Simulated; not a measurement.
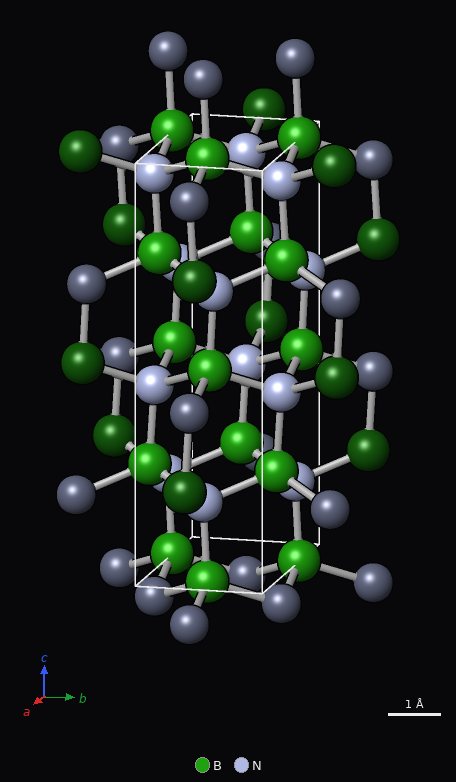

**Figure 1.** The structure as given in the input (ball-and-stick view of the cell 2 times as large as that of the calculation, set on its symmetry axes, seen slightly off an axis; neighbours outside the cell are drawn fainter). Near neighbours in the crystal (not all of them lie inside the picture): B has 4 N at 1.55 to 1.59 Å; N has 4 B at 1.55 to 1.59 Å.

**BN (charge +10): single-point calculation**

BN (Cc, 8 atoms in the cell, total charge +10), computed with DFT, PBE, plane waves, PAW, no spin polarisation.

The structure derives from a Materials Project entry. Some settings of this run were made unusual or wrong on purpose.

The input
```yaml
crystal:
  lattice:
    - [2.554580096, 0.0, 0.0]
    - [-1.277290048, 2.2123312591, 0.0]
    - [0.0, 0.0, 8.4490290704]
  atoms:
    - { symbol: B, position: [0.6575659785, 0.3333333333, 0.4999029273] }
    - { symbol: B, position: [0.6757673548, 0.3333333333, 0.9999029273] }
    - { symbol: B, position: [0.2945341764, 0.6666666667, 0.2499029273] }
    - { symbol: B, position: [0.3721324903, 0.6666666667, 0.7499029273] }
    - { symbol: "N", position: [0.6255640212, 0.3333333333, 0.3125970727] }
    - { symbol: "N", position: [0.7077693121, 0.3333333333, 0.8125970727] }
    - { symbol: "N", position: [0.3333333333, 0.6666666667, 0.0625970727] }
    - { symbol: "N", position: [0.3333333333, 0.6666666667, 0.5625970727] }
basis:
  ecutwfc: 420
kpoints:
  mp_grid: { grid: [12, 12, 4] }
hamiltonian:
  xc: pbe
scf:
  occupations: { method: gaussian, width: 0.05 }
  max_iter: 75
output:
  forces: true
  eigenvalues: true
  stress: true
total_charge: 10
```

Run on 2 threads of AMD EPYC (Zen 5), 32 GiB of memory available, shared host.

Run as:
```bash
dft run input.yaml --threads 2 --pin off --max-ram 5120MiB --backend cpu --events-out ev --progress --plain --runs-dir out
```

The program's output
```
Engine: dft, x86_64-unknown-linux-gnu
Pseudopotentials: kind: paw
Pseudopotential: B, paw, valence charge 3, recommended cutoff 420 eV (normal), B.paw
Pseudopotential: N, paw, valence charge 5, recommended cutoff 420 eV (normal), N.paw
Functional definition: PBE
  parameter kappa = 0.804
  parameter beta = 0.06672455060314922
  exchange = pbe_x(kappa = kappa, mu = beta*pi^2/3)
  correlation = pbe_c(beta = beta)
Crystal: 8 atoms, lattice volume = 47.750 Å³
Basis set: ecut = 420 eV, 947 PW (Γ), exchange–correlation on 36×36×120 points (8 copies of the dense FFT grid, shifted against one another)
Bands: 19, of which v1, the nominal top of the filled ones, is band 11 counted from 1 (10 counted from 0)
Symmetry: 2 space group operations
Space group: Cc (ITA 9), of the structure as read, at distance tolerance 3.6e-5 Å
k-points: 164 of 576 (time reversal used)
Non-local potential: B, projectors of the file, l = 0: 2, l = 1: 2, l = 2: 1
Non-local potential: N, projectors of the file, l = 0: 2, l = 1: 2, l = 2: 1
PAW form: soft (Blöchl's): semilocal exchange-correlation on the pseudo side does not see the compensation charge
PAW one-centre angular grid: B, 110 points (default); XC on 64 Gauss nodes
PAW one-centre angular grid: N, 110 points (default); XC on 64 Gauss nodes
Initial density: superposition of atomic densities (neutral atoms scaled as one to the charged cell's electrons: chi_scale 0, normalization atom), corrected by the library's trained network
Initial wavefunctions: pseudopotential atomic-orbital guess
Functional: x = pbe(κ = 0.804, μ = 0.2195149727645171), c = pbe(β = 0.06672455060314922)
SCF iter   1: F=—  HF=-2248.472936 eV  |F-HF|=—  |Δ(HF+E_count)|=         —  Δρ=1.84e-1  dr2=1.18e1  ethr=1.77e-3  ⟨swp⟩=6.2  Hψ=17444  notcnv=0  defer=3
preconditioner: auto → none  [metal: Δε(μ)=0.005 eV  Ē_g=12.068 eV  σ=0.050 eV  W_gap=0.05  n_scr=6 (ndim 8)  ℏωp=25.2 eV  f_vac=0.000  D(μ)=8.45/eV (n_scr^D=134)  sad-step TF]
SCF iter   2: F=—  HF=-2245.910837 eV  |F-HF|=—  |Δ(HF+E_count)|=    2.56e0  Δρ=7.31e-2  dr2=2.05e0  ethr=1.77e-3  ⟨swp⟩=3.2  Hψ=8121  notcnv=0  defer=394
SCF iter   3: F=—  HF=-2245.682990 eV  |F-HF|=—  |Δ(HF+E_count)|=   2.28e-1  Δρ=5.17e-3  dr2=5.52e-3  ethr=1.77e-3  ⟨swp⟩=3.0  Hψ=6310  notcnv=0  defer=394
SCF iter   4: F=—  HF=-2245.701426 eV  |F-HF|=—  |Δ(HF+E_count)|=   1.84e-2  Δρ=8.12e-4  dr2=2.67e-4  ethr=2.51e-5  ⟨swp⟩=2.1  Hψ=5375  notcnv=0  defer=396
SCF iter   5: F=—  HF=-2245.701411 eV  |F-HF|=—  |Δ(HF+E_count)|=   1.56e-5  Δρ=1.38e-4  dr2=6.71e-6  ethr=1.21e-6  ⟨swp⟩=2.0  Hψ=4467  notcnv=0  defer=396
SCF iter   6: F=—  HF=-2245.701456 eV  |F-HF|=—  |Δ(HF+E_count)|=   4.55e-5  Δρ=5.71e-5  dr2=1.86e-6  ethr=3.05e-8  ⟨swp⟩=2.2  Hψ=4254  notcnv=0  defer=396
SCF iter   7: F=—  HF=-2245.701456 eV  |F-HF|=—  |Δ(HF+E_count)|=   1.75e-7  Δρ=2.56e-5  dr2=1.95e-7  ethr=8.47e-9  ⟨swp⟩=2.0  Hψ=3855  notcnv=0  defer=396
SCF iter   8: F=-2245.701456 eV  HF=-2245.701456 eV  |F-HF|=5.70e-9  |Δ(HF+E_count)|=   2.45e-8  Δρ=5.91e-6  dr2=1.20e-8  ethr=4.55e-10  ⟨swp⟩=12.2  Hψ=17706  notcnv=0
SCF 1 converged in 8 iterations: F = -2245.701456 eV  dr2 = 1.20e-8
  greatest PAW one-centre occupation: 0.817 electrons in one spin orbital (limit 2), on the N atom at site 7 (counted from 0), in its partial waves of l = 0
```

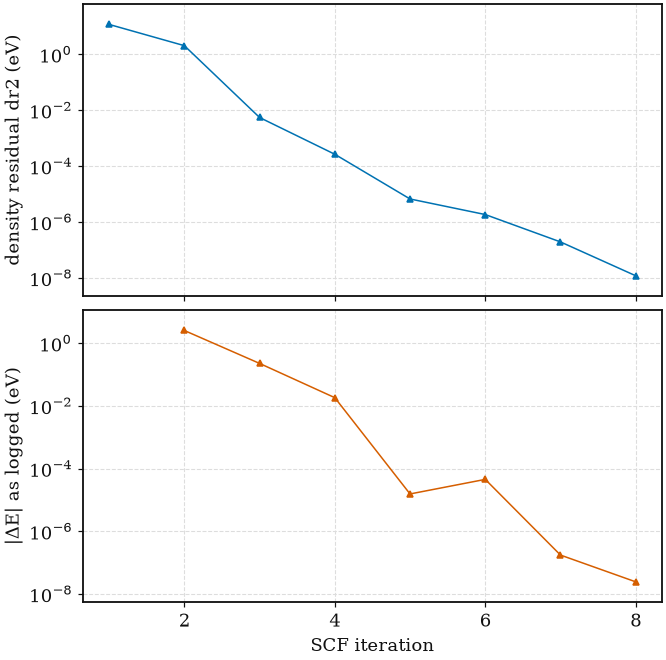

**Figure 2.** Convergence of the self-consistent field: density residual dr2 and size of the energy change against the SCF iteration. The residual falls at every step.

```
SCF converged after 8 iterations
Free energy (F): -2245.701456 eV
Harris-Foulkes:  -2245.701456 eV  (|F-HF|=5.70e-9)
Internal energy: -2245.692538 eV  (E = F + TS)
E sigma→0 (E₀):  -2245.696997 eV
Entropy (-TS):   -0.008918 eV (-1.115 meV/atom)
Fermi energy:    5.638018 eV
--- Per-component energies (eV) ---
  E_band       = -3.590572
  E_kinetic    = 477.342356
  E_local      = -574.480000  (includes V_loc(G=0)·N_el)
  E_nonlocal   = 201.394376
  E_hartree    = 129.731250
  E_xc         = -249.132579
  E_vxc        = -302.077368  (∫ρ·V_xc dr)
  E_paw        = -803.613036  (= ΣΔE_a)
  E_vpaw       = -65.232289  (= ΣTr[D̂ρ^β])
  E_aug_tail   = 0.000265  (compensation charges beyond the density's cutoff)
  E_ewald      = -1426.935170
  E_smearing   = -0.008918  (= −TS)
  E_closure    = 0.000000  (closes the sum)
  E_deformation_potential = 205.607174  (in the stress; not in F)
  Σ components = -2245.701456   (vs F -2245.701456, Δ=0.00e0)
--- Forces (eV/Å), atoms counted from 1 ---
  atom   1  B      0.63270097    -0.01006249     0.12277923
  atom   2  B     -0.63270097    -0.01006249     0.12277923
  atom   3  B     -0.40482796     0.00648210     0.13066774
  atom   4  B      0.40482796     0.00648210     0.13066774
  atom   5  N     -0.50971661     0.02811568    -0.09944576
  atom   6  N      0.50971661     0.02811568    -0.09944576
  atom   7  N      0.68467122    -0.02452724    -0.15404827
  atom   8  N     -0.68467122    -0.02452724    -0.15404827
  max |Σ_I F_I| component: 9.41e-5 eV/Å
--- Stress (GPa, compression-positive) ---
      234.464496      -0.000000       0.000000
       -0.000000     233.948614      -0.187188
        0.000000      -0.187188     225.720016
  P = ⅓ Tr σ = 231.3777 GPa (2313.777 kbar)
--- Band table (eV; the first three rows and the last of 164) ---
  k-point 0: bands = ["-9.6221", "-8.3886", "-8.3862", "-6.3874", "0.4232", "4.4245", "4.4274", "7.0877", "7.0961", "7.7834", "7.8011", "7.8164", "7.8227", "8.4647", "8.6032", "8.6161", "20.2079", "20.2904", "20.3443"]
  k-point 1: bands = ["-9.5411", "-8.9096", "-7.7703", "-6.6024", "0.7742", "2.9820", "5.8781", "7.1285", "7.1361", "7.5486", "7.5535", "7.9987", "8.0884", "8.1918", "8.5461", "8.5558", "20.2835", "20.4162", "20.4510"]
  k-point 2: bands = ["-9.3005", "-9.3005", "-7.1301", "-7.1301", "1.7027", "1.7027", "7.1536", "7.1536", "7.2099", "7.2099", "7.4143", "7.4143", "8.2748", "8.2748", "8.4454", "8.4454", "20.4743", "20.4743", "20.6997"]
  k-point 163: bands = ["-6.4432", "-6.4432", "-5.3312", "-5.3312", "1.9890", "1.9890", "2.5576", "2.5576", "3.8645", "3.8645", "4.5673", "4.5673", "5.3735", "5.3735", "6.5467", "6.5467", "19.9175", "19.9176", "21.2009"]
```

Outcome

| quantity | value |
| --- | --- |
| outcome | converged |
| space group (tolerance 0.01 Å) | Cc (9) |
| electrons treated | 22 |
| free energy | −2245.7015 eV |
| Fermi energy | 5.638 eV |
| gap on the k-point mesh | none (metallic) |
| pressure | 231.38 GPa |
| largest force (length of the vector) | 0.702 eV/Å |
| wall time | 3.2 s (CPU time 6.2 s) |
| peak memory | 0.48 GiB |

This input holds a deliberate fault: a charge that the system can't hold (`total_charge`). The cell cannot bind or give up so many electrons; the background charge dominates. The program still converged, but the numbers can't be taken as results for the intended system.
